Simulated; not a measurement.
# S_i (6-fold void) (−2) in a 72-atom cell of CdS (P6_3mc)

Wanted: the geometry of S_i (6-fold void) at charge −2 in CdS (P6_3mc), and the states that it brings. We take a cell of 72 host atoms with 1 S put in.

Method: plane-wave PAW DFT, r2SCAN; relaxation and single points of a defect supercell at fixed charge in a uniform background.

**1. The starting structure**

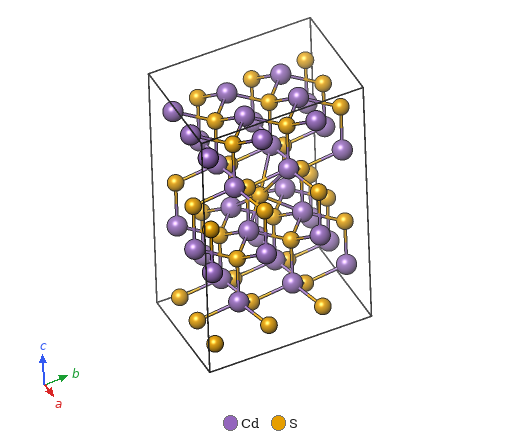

Start, viewed slightly off an axis; cadmium purple, sulfur orange. Bonds to atoms that aren't drawn are left out.

The cell holds 73 atoms: 36 Cd and 37 S. Cell: a = 12.492 Å, b = 12.492 Å, c = 13.535 Å, α = 90.0°, β = 90.0°, γ = 120.0°. It derives from CdS (space group P6_3mc). Nearest the centre at fractional (0.667, 0.667, 0.094): S73 at 0.00 Å, Cd66 at 2.72 Å, S68 at 2.72 Å, S60 at 2.72 Å, Cd58 at 2.72 Å, S36 at 2.72 Å, Cd34 at 2.72 Å, Cd65 at 3.20 Å. The cell carries charge −2.

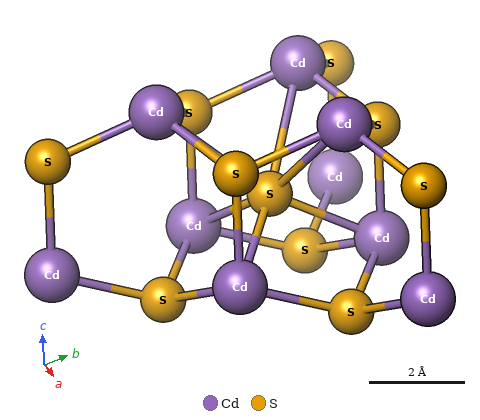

The atoms within 5 Å of the centre.

Screening for the image-charge correction: ε∞ = (6.29, 6.29, 6.38), ε0 = (9.82, 9.82, 10.49), computed on the host (DFPT, PBEsol, on the r2SCAN cell), and a cell off the functional's own equilibrium shifts the ionic part.

The cell's shortest repeat is 12.5 Å.

**2. Relaxation, r2SCAN**

Random displacements of about 0.05 Å break the site symmetry at the start, so that the relaxation can reach a distorted minimum if there is one. Forces are taken at one point at (¼, ¼, ¼). The cell holds 2 electrons more than the neutral one, with a uniform background that keeps it neutral on the whole.

qm2.relax/input.yaml reads:

```yaml
crystal:
  lattice:
    - [12.49167632, -9.0e-08, 0.0]
    - [-6.24583809, 10.81810907, 0.0]
    - [0.0, 0.0, 13.53501317]
  atoms:
    - { symbol: Cd, position: [0.22222222, 0.11111111, 0.25005262] }
    - { symbol: Cd, position: [0.11111111, 0.22222222, 5.262e-05] }
    - { symbol: S, position: [0.22222222, 0.11111111, 0.43844738] }
    - { symbol: S, position: [0.11111111, 0.22222222, 0.18844738] }
    - { symbol: Cd, position: [0.22222222, 0.11111111, 0.75005262] }
    - { symbol: Cd, position: [0.11111111, 0.22222222, 0.50005262] }
    - { symbol: S, position: [0.22222222, 0.11111111, 0.93844738] }
    - { symbol: S, position: [0.11111111, 0.22222222, 0.68844738] }
    - { symbol: Cd, position: [0.22222222, 0.44444444, 0.25005262] }
    - { symbol: Cd, position: [0.11111111, 0.55555556, 5.262e-05] }
    - { symbol: S, position: [0.22222222, 0.44444444, 0.43844738] }
    - { symbol: S, position: [0.11111111, 0.55555556, 0.18844738] }
    - { symbol: Cd, position: [0.22222222, 0.44444444, 0.75005262] }
    - { symbol: Cd, position: [0.11111111, 0.55555556, 0.50005262] }
    - { symbol: S, position: [0.22222222, 0.44444444, 0.93844738] }
    - { symbol: S, position: [0.11111111, 0.55555556, 0.68844738] }
    - { symbol: Cd, position: [0.22222222, 0.77777778, 0.25005262] }
    - { symbol: Cd, position: [0.11111111, 0.88888889, 5.262e-05] }
    - { symbol: S, position: [0.22222222, 0.77777778, 0.43844738] }
    - { symbol: S, position: [0.11111111, 0.88888889, 0.18844738] }
    - { symbol: Cd, position: [0.22222222, 0.77777778, 0.75005262] }
    - { symbol: Cd, position: [0.11111111, 0.88888889, 0.50005262] }
    - { symbol: S, position: [0.22222222, 0.77777778, 0.93844738] }
    - { symbol: S, position: [0.11111111, 0.88888889, 0.68844738] }
    - { symbol: Cd, position: [0.55555556, 0.11111111, 0.25005262] }
    - { symbol: Cd, position: [0.44444444, 0.22222222, 5.262e-05] }
    - { symbol: S, position: [0.55555556, 0.11111111, 0.43844738] }
    - { symbol: S, position: [0.44444444, 0.22222222, 0.18844738] }
    - { symbol: Cd, position: [0.55555556, 0.11111111, 0.75005262] }
    - { symbol: Cd, position: [0.44444444, 0.22222222, 0.50005262] }
    - { symbol: S, position: [0.55555556, 0.11111111, 0.93844738] }
    - { symbol: S, position: [0.44444444, 0.22222222, 0.68844738] }
    - { symbol: Cd, position: [0.55555556, 0.44444444, 0.25005262] }
    - { symbol: Cd, position: [0.44444444, 0.55555556, 5.262e-05] }
    - { symbol: S, position: [0.55555556, 0.44444444, 0.43844738] }
    - { symbol: S, position: [0.44444444, 0.55555556, 0.18844738] }
    - { symbol: Cd, position: [0.55555556, 0.44444444, 0.75005262] }
    - { symbol: Cd, position: [0.44444444, 0.55555556, 0.50005262] }
    - { symbol: S, position: [0.55555556, 0.44444444, 0.93844738] }
    - { symbol: S, position: [0.44444444, 0.55555556, 0.68844738] }
    - { symbol: Cd, position: [0.55555556, 0.77777778, 0.25005262] }
    - { symbol: Cd, position: [0.44444444, 0.88888889, 5.262e-05] }
    - { symbol: S, position: [0.55555556, 0.77777778, 0.43844738] }
    - { symbol: S, position: [0.44444444, 0.88888889, 0.18844738] }
    - { symbol: Cd, position: [0.55555556, 0.77777778, 0.75005262] }
    - { symbol: Cd, position: [0.44444444, 0.88888889, 0.50005262] }
    - { symbol: S, position: [0.55555556, 0.77777778, 0.93844738] }
    - { symbol: S, position: [0.44444444, 0.88888889, 0.68844738] }
    - { symbol: Cd, position: [0.88888889, 0.11111111, 0.25005262] }
    - { symbol: Cd, position: [0.77777778, 0.22222222, 5.262e-05] }
    - { symbol: S, position: [0.88888889, 0.11111111, 0.43844738] }
    - { symbol: S, position: [0.77777778, 0.22222222, 0.18844738] }
    - { symbol: Cd, position: [0.88888889, 0.11111111, 0.75005262] }
    - { symbol: Cd, position: [0.77777778, 0.22222222, 0.50005262] }
    - { symbol: S, position: [0.88888889, 0.11111111, 0.93844738] }
    - { symbol: S, position: [0.77777778, 0.22222222, 0.68844738] }
    - { symbol: Cd, position: [0.88888889, 0.44444444, 0.25005262] }
    - { symbol: Cd, position: [0.77777778, 0.55555556, 5.262e-05] }
    - { symbol: S, position: [0.88888889, 0.44444444, 0.43844738] }
    - { symbol: S, position: [0.77777778, 0.55555556, 0.18844738] }
    - { symbol: Cd, position: [0.88888889, 0.44444444, 0.75005262] }
    - { symbol: Cd, position: [0.77777778, 0.55555556, 0.50005262] }
    - { symbol: S, position: [0.88888889, 0.44444444, 0.93844738] }
    - { symbol: S, position: [0.77777778, 0.55555556, 0.68844738] }
    - { symbol: Cd, position: [0.88888889, 0.77777778, 0.25005262] }
    - { symbol: Cd, position: [0.77777778, 0.88888889, 5.262e-05] }
    - { symbol: S, position: [0.88888889, 0.77777778, 0.43844738] }
    - { symbol: S, position: [0.77777778, 0.88888889, 0.18844738] }
    - { symbol: Cd, position: [0.88888889, 0.77777778, 0.75005262] }
    - { symbol: Cd, position: [0.77777778, 0.88888889, 0.50005262] }
    - { symbol: S, position: [0.88888889, 0.77777778, 0.93844738] }
    - { symbol: S, position: [0.77777778, 0.88888889, 0.68844738] }
    - { symbol: S, position: [0.666667, 0.666667, 0.09425] }
  host:
    repeats: [3, 3, 2]
    atoms:
      - { symbol: Cd, position: [0.66666667, 0.33333333, 0.50010523] }
      - { symbol: Cd, position: [0.33333333, 0.66666667, 0.00010523] }
      - { symbol: S, position: [0.66666667, 0.33333333, 0.87689477] }
      - { symbol: S, position: [0.33333333, 0.66666667, 0.37689477] }
total_charge: -2
basis:
  ecutwfc: 500
  xc_grid: 2
hamiltonian:
  xc: r2scan
  pseudopotentials: { kind: paw, paw: { folder: soft_1 } }
kpoints:
  mp_grid: { grid: [1, 1, 1], shift: [0.25, 0.25, 0.25] }
scf:
  occupations: { method: fixed }
  max_iter: 100
output:
  forces: true
  charged_corrections:
    epsilon: [6.29, 6.29, 6.38]
    static_epsilon: [9.82, 9.82, 10.49]
    defect_position: [0.666667, 0.666667, 0.09425]
relax:
  f_tol: 0.02
  max_steps: 80
  random_displacement: { amplitude: 0.05, seed: 8270 }
checkpoint:
  write: "../qm2.relax.run"
  compress: false
  write_wavefunctions: true
  write_every: 100000
```

Started as:

```console
$ dft run input.yaml --threads 5 --pin off --max-ram 37683MiB --backend cuda --events-out ev --progress --plain --runs-dir out
```

Numbers of over 12 decimals in the logs are rounded to 6 here.

Log:

```text
[... repeated set-up lines and file paths are left out, and long positions are rounded to six places ...]
Engine: dft, x86_64-unknown-linux-gnu
Pseudopotentials: kind: paw
Pseudopotential: Cd, paw, valence charge 20, recommended cutoff 500 eV (meta_gga), soft_1/Cd.paw
Pseudopotential: S, paw, valence charge 6, recommended cutoff 500 eV (meta_gga), soft_1/S.paw
Functional definition: r2SCAN
  parameter k0 = 0.174
  parameter k1 = 0.065
  parameter a1 = 4.9479
  exchange = r2scan_x(k0 = k0, k1 = k1, a1 = a1)
  correlation = r2scan_c
device memory: the entry about to start is reckoned to put 8.7 GiB on a device that reports 65.1 GiB free
GPU FFT provider: cuFFT
GPU libraries: cuBLAS 13.8.2, cuFFT 12.4.0, cuSOLVER 12.3.4
Crystal: 73 atoms, lattice volume = 1829.072 Å³
Basis set: ecut = 500 eV, 46549 PW (Γ), exchange–correlation on 192×192×200 points (8 copies of the dense FFT grid, shifted against one another)
Bands: 567, of which v1, the nominal top of the filled ones, is band 472 counted from 1 (471 counted from 0)
Symmetry: 1 space group operations
k-points: 1
Non-local potential: Cd, projectors of the file, l = 0: 3, l = 1: 2, l = 2: 2, l = 3: 1
Non-local potential: S, projectors of the file, l = 0: 2, l = 1: 2, l = 2: 1
PAW form: soft (Blöchl's): semilocal exchange-correlation on the pseudo side does not see the compensation charge
PAW frozen core: Cd, regenerated for the run's functional (the file was generated under x = pbe(κ = 0.804, μ = 0.219515), c = pbe(β = 0.066725))
PAW frozen core: S, regenerated for the run's functional (the file was generated under x = pbe(κ = 0.804, μ = 0.219515), c = pbe(β = 0.066725))
PAW one-centre angular grid: Cd, 590 points (default); XC on 160 Gauss nodes
PAW one-centre angular grid: S, 302 points (default); XC on 160 Gauss nodes
Initial density: superposition of atomic densities (chi_scale 0.1, normalization cell, long waves kept (reshape's long-wave potential 0.19 eV rms))
Initial wavefunctions: pseudopotential atomic-orbital guess
GPU buffer pool allocated for 921600 grid points (all kernels)
GPU transforms: local potential and band sums: pruned to the plane-wave sphere, on 96×96×100
Functional: x = r2scan, c = r2scan; τ floored in thin density (d = 2e-4 eV/Å³)
iter 1 solved again at ethr=1.31e-3 eV; its pass at ethr=3.10e-3 eV (dr2=1.24e1 eV) is discarded
SCF iter   1: F=—  HF=-331208.434455 eV  |F-HF|=—  |Δ(HF+E_count)|=         —  Δρ=2.77e-2  dr2=1.24e1  dr2_τ=7.60e-1  ethr=1.31e-3  ⟨swp⟩=1.0  Hψ=2262  notcnv=0  defer=91
preconditioner: auto → Resta (q_TF=auto, 2.444 Å⁻¹)  ε∞=4.4  [insulator: Δε(μ)=0.817 eV  Ē_g=12.036 eV  n_scr=442 (ndim 8)  ℏωp=22.2 eV  f_vac=0.078  ε∞_Penn≈4.4]
SCF iter   2: F=—  HF=-331208.918388 eV  |F-HF|=—  |Δ(HF+E_count)|=   4.84e-1  Δρ=1.56e-2  dr2=3.63e0  dr2_τ=2.46e-1  ethr=1.31e-3  ⟨swp⟩=2.0  Hψ=771  notcnv=0  defer=92
SCF iter   3: F=—  HF=-331209.624447 eV  |F-HF|=—  |Δ(HF+E_count)|=   7.06e-1  Δρ=4.12e-3  dr2=4.18e-1  dr2_τ=1.89e-2  ethr=3.85e-4  ⟨swp⟩=2.0  Hψ=718  notcnv=0  defer=93
SCF iter   4: F=—  HF=-331209.637835 eV  |F-HF|=—  |Δ(HF+E_count)|=   1.34e-2  Δρ=1.19e-3  dr2=6.42e-2  dr2_τ=2.88e-3  ethr=4.43e-5  ⟨swp⟩=3.0  Hψ=780  notcnv=0  defer=93
SCF iter   5: F=—  HF=-331209.633927 eV  |F-HF|=—  |Δ(HF+E_count)|=   3.91e-3  Δρ=6.57e-4  dr2=1.80e-2  dr2_τ=6.46e-4  ethr=6.80e-6  ⟨swp⟩=2.0  Hψ=924  notcnv=0  defer=93
SCF iter   6: F=—  HF=-331209.642040 eV  |F-HF|=—  |Δ(HF+E_count)|=   8.11e-3  Δρ=2.23e-4  dr2=1.94e-3  dr2_τ=5.98e-5  ethr=1.91e-6  ⟨swp⟩=2.0  Hψ=769  notcnv=0  defer=93
SCF iter   7: F=—  HF=-331209.659284 eV  |F-HF|=—  |Δ(HF+E_count)|=   1.72e-2  Δρ=5.23e-5  dr2=6.84e-5  dr2_τ=2.71e-6  ethr=2.06e-7  ⟨swp⟩=2.0  Hψ=804  notcnv=0  defer=91
SCF iter   8: F=-331209.659323 eV  HF=-331209.659322 eV  |F-HF|=3.64e-7  |Δ(HF+E_count)|=   3.82e-5  Δρ=1.11e-5  dr2=4.12e-6  dr2_τ=1.86e-7  ethr=1.06e-9  ⟨swp⟩=5.0  Hψ=1924  notcnv=0
SCF 1 converged in 8 iterations: F = -331209.659323 eV  dr2 = 4.12e-6
  greatest PAW one-centre occupation: 1.002 electrons in one spin orbital (limit 2), on the Cd atom at site 8 (counted from 0), in its partial waves of l = 0
relax step   1: F+E_penalty+E_count = -331209.65932279 eV  Δ(F+E_penalty+E_count) = +0.000e0 eV  max|allowed force component| = 2.114e0 eV/Å  Δτ_max = 0.0000 Å  (8 SCF iters, dr2 threshold 1.00e-5 eV, accepted)
[... the SCF cycles and remarks between the steps are left out from here to the last step ...]
relax step   2: F+E_penalty+E_count = -331211.95869344 eV  Δ(F+E_penalty+E_count) = -2.299e0 eV  max|allowed force component| = 7.319e-1 eV/Å  Δτ_max = 0.1903 Å  (6 SCF iters, dr2 threshold 1.00e-4 eV, accepted)
relax step   3: F+E_penalty+E_count = -331212.59484009 eV  Δ(F+E_penalty+E_count) = -6.361e-1 eV  max|allowed force component| = 8.763e-1 eV/Å  Δτ_max = 0.2000 Å  (6 SCF iters, dr2 threshold 3.35e-5 eV, accepted)
relax step   4: F+E_penalty+E_count = -331212.79196467 eV  Δ(F+E_penalty+E_count) = -1.971e-1 eV  max|allowed force component| = 8.184e-1 eV/Å  Δτ_max = 0.1948 Å  (6 SCF iters, dr2 threshold 9.20e-5 eV, accepted)
relax step   5: F+E_penalty+E_count = -331212.90218368 eV  Δ(F+E_penalty+E_count) = -1.102e-1 eV  max|allowed force component| = 1.401e-1 eV/Å  Δτ_max = 0.1478 Å  (6 SCF iters, dr2 threshold 1.00e-4 eV, accepted)
relax step   6: F+E_penalty+E_count = -331212.91705207 eV  Δ(F+E_penalty+E_count) = -1.487e-2 eV  max|allowed force component| = 8.547e-2 eV/Å  Δτ_max = 0.0830 Å  (7 SCF iters, dr2 threshold 1.23e-6 eV, accepted)
relax step   7: F+E_penalty+E_count = -331212.91955923 eV  Δ(F+E_penalty+E_count) = -2.507e-3 eV  max|allowed force component| = 1.702e-2 eV/Å  Δτ_max = 0.0288 Å  (6 SCF iters, dr2 threshold 4.57e-7 eV, accepted)
iter 1 solved again at ethr=2.68e-11 eV; its pass at ethr=3.10e-3 eV (dr2=2.53e-7 eV) is discarded
SCF iter   1: F=—  HF=-331212.919559 eV  |F-HF|=—  |Δ(HF+E_count)|=         —  Δρ=3.60e-6  dr2=2.52e-7  dr2_τ=1.42e-8  ethr=2.68e-11  ⟨swp⟩=3.0  Hψ=1934  notcnv=0  defer=91
SCF iter   2: F=-331212.919559 eV  HF=-331212.919559 eV  |F-HF|=1.53e-8  |Δ(HF+E_count)|=   3.31e-8  Δρ=1.34e-6  dr2=6.41e-8  dr2_τ=2.06e-9  ethr=1.06e-11  ⟨swp⟩=2.0  Hψ=1944  notcnv=0
SCF 8 converged in 2 iterations: F = -331212.919559 eV  dr2 = 6.41e-8
relax step   8: F+E_penalty+E_count = -331212.91955927 eV  Δ(F+E_penalty+E_count) = -3.300e-8 eV  max|allowed force component| = 1.705e-2 eV/Å  Δτ_max = 0.0000 Å  (2 SCF iters, accepted)
NSCF: frozen V_eff on 1 k-points
the band table was solved once a step of the walk had ended and its energy, with any forces and stress, was formed, with the checks that follow a solve (2759 applications of the Hamiltonian). They found nothing against the state; [...]
iter 1 solved again at ethr=6.80e-12 eV; its pass at ethr=3.10e-3 eV (dr2=6.41e-8 eV) is discarded
SCF iter   1: F=—  HF=-331212.919559 eV  |F-HF|=—  |Δ(HF+E_count)|=         —  Δρ=1.34e-6  dr2=6.41e-8  dr2_τ=2.06e-9  ethr=6.80e-12  ⟨swp⟩=2.0  Hψ=2048  notcnv=0
SCF iter   2: F=-331212.919559 eV  HF=-331212.919559 eV  |F-HF|=8.15e-9  |Δ(HF+E_count)|=   1.37e-8  Δρ=9.08e-7  dr2=3.20e-8  dr2_τ=2.89e-10  ethr=6.79e-12  ⟨swp⟩=3.0  Hψ=1191  notcnv=0
SCF 9 converged in 2 iterations: F = -331212.919559 eV  dr2 = 3.20e-8
NSCF: frozen V_eff on 1 k-points
the band table was solved once a step of the walk had ended and its energy, with any forces and stress, was formed, with the checks that follow a solve (1998 applications of the Hamiltonian). They found nothing against the state; [...]
SCF converged after 2 iterations
Free energy (F): -331212.919559 eV
Harris-Foulkes:  -331212.919559 eV  (|F-HF|=8.15e-9)
Internal energy: -331212.919559 eV  (E = F + TS)
E sigma→0 (E₀):  -331212.919559 eV
Fermi energy:    7.321615 eV
--- Per-component energies (eV) ---
  E_band       = -19349.418916
  E_kinetic    = 19779.738432
  E_local      = -147100.554201  (includes V_loc(G=0)·N_el)
  E_nonlocal   = 5651.880714
  E_hartree    = 66990.015763
  E_xc         = -8470.216371
  E_vxc        = -11112.585315  (∫ρ·V_xc dr)
  E_paw        = -171222.470750  (= ΣΔE_a)
  E_vpaw       = -21239.502395  (= ΣTr[D̂ρ^β])
  E_aug_tail   = 0.000413  (compensation charges beyond the density's cutoff)
  E_vtau       = 691.573814  (kinetic-family band-sum trace: ∫τ·v_τ [+ j·A + Jᵃ·Aᵃ] dr)
  E_ewald      = -96816.920659
  E_core_change = -24.392899  (= ΣΔE_core)
  E_smearing   = -0.000000  (= −TS)
  E_closure    = -0.000000  (closes the sum)
  E_deformation_potential = -25.211558  (in the stress; not in F)
  Σ components = -331212.919559   (vs F -331212.919559, Δ=0.00e0)
--- Forces (eV/Å), atoms counted from 1 ---
  atom   1  Cd    -0.00096208     0.00161358    -0.00049344
  atom   2  Cd     0.00111524     0.00168653     0.00147338
  [... 31 atoms left out ...]
  atom  34  Cd     0.01392122     0.00673358     0.00951124
  [... 1 atom left out ...]
  atom  36  S      0.01205232     0.00931504    -0.00333163
  [... 4 atoms left out ...]
  atom  41  Cd     0.00632748    -0.00280333    -0.00508385
  [... 16 atoms left out ...]
  atom  58  Cd    -0.01463294     0.00667118     0.00719454
  [... 1 atom left out ...]
  atom  60  S     -0.00434250     0.00114992     0.00503323
  [... 4 atoms left out ...]
  atom  65  Cd    -0.01142139    -0.00387799    -0.00949124
  atom  66  Cd    -0.00108761    -0.01705790     0.00412541
  [... 1 atom left out ...]
  atom  68  S     -0.00161279    -0.00056588     0.00734711
  [... 2 atoms left out ...]
  atom  71  S      0.00313506     0.00439260    -0.01057360
  [... 1 atom left out ...]
  atom  73  S     -0.00168871    -0.00931437     0.00527091
  max |Σ_I F_I| component: 1.09e-2 eV/Å
--- Charged-cell corrections in eV (Makov–Payne, q = -2.000 e, ε = [9.820, 9.820, 10.490]) ---
  F (periodic)     = -331212.919559  (uncorrected; the corrections below are reported, never added to it)
  E_corr1          = +0.667777  (monopole, q²α_M/2ε̄L, of the cell on which ε is isotropic)
  F Makov-Payne    = -331212.251783  (F + E_corr1; no measured alignment; for a localised charge, not one spread in a band: unchecked)
  no potential alignment in this run, which stands beside a crystal: run the host's input off dft write-host-input, and read the two finished runs by dft place-levels (neither reads a slab, a wire or a sheet, whose cell leaves a vacuum)
--- Band table (eV) ---
  k-point 0: bands = ["-97.7878", "-97.7870", "-97.7867", "-97.7772", [... 559 left out ...] "13.9558", "13.9847", "13.9954", "14.0673"]
--- Relaxed structure (8 steps of the walk, 8 accepted, 0 SCFs on fresh bases) ---
  F+E_penalty+E_count = -331212.91955927 eV   max|allowed force component| = 1.705e-2 eV/Å
  atoms:
    - { symbol: Cd, position: [0.221953, 0.110918, 0.244702] }
    - { symbol: Cd, position: [0.108300, 0.224205, -0.000820] }
    [... 31 atoms left out ...]
    - { symbol: Cd, position: [0.458048, 0.562493, 0.006668] }
    [... 1 atom left out ...]
    - { symbol: S, position: [0.413656, 0.541204, 0.203622] }
    [... 4 atoms left out ...]
    - { symbol: Cd, position: [0.562134, 0.769980, 0.237781] }
    [... 16 atoms left out ...]
    - { symbol: Cd, position: [0.770979, 0.562000, 0.005431] }
    [... 1 atom left out ...]
    - { symbol: S, position: [0.793754, 0.539370, 0.203489] }
    [... 4 atoms left out ...]
    - { symbol: Cd, position: [0.870801, 0.768170, 0.235555] }
    - { symbol: Cd, position: [0.770011, 0.874683, 0.006834] }
    [... 1 atom left out ...]
    - { symbol: S, position: [0.790969, 0.918546, 0.203549] }
    [... 2 atoms left out ...]
    - { symbol: S, position: [0.899672, 0.783450, 0.924614] }
    [... 1 atom left out ...]
    - { symbol: S, position: [0.667299, 0.665234, 0.096450] }
```

The job ended after 18 s (1 × NVIDIA H100 80GB HBM3 with 5 threads of AMD EPYC 7R13 (Zen 3), shared host; peak memory 3.1 GiB; 27 s of CPU time).

[end of part 1 of 2]

[Logs are printed without paths, hosts, clocks, repeated set-up lines and the standing remarks that a program may print on its own settings, such as how far it seeks lower states.]

[Hosts, paths, dates, database ids (printed as entryN), source tags and the programs' standing remarks are cut or masked in the printed files.]

[A defect's name tells the site on which it was built; relaxed atoms can leave that site.]

[For some hosts the program warned that the k-mesh of the response run may be too coarse for force constants and the static dielectric constant; such warnings are not shown here.]
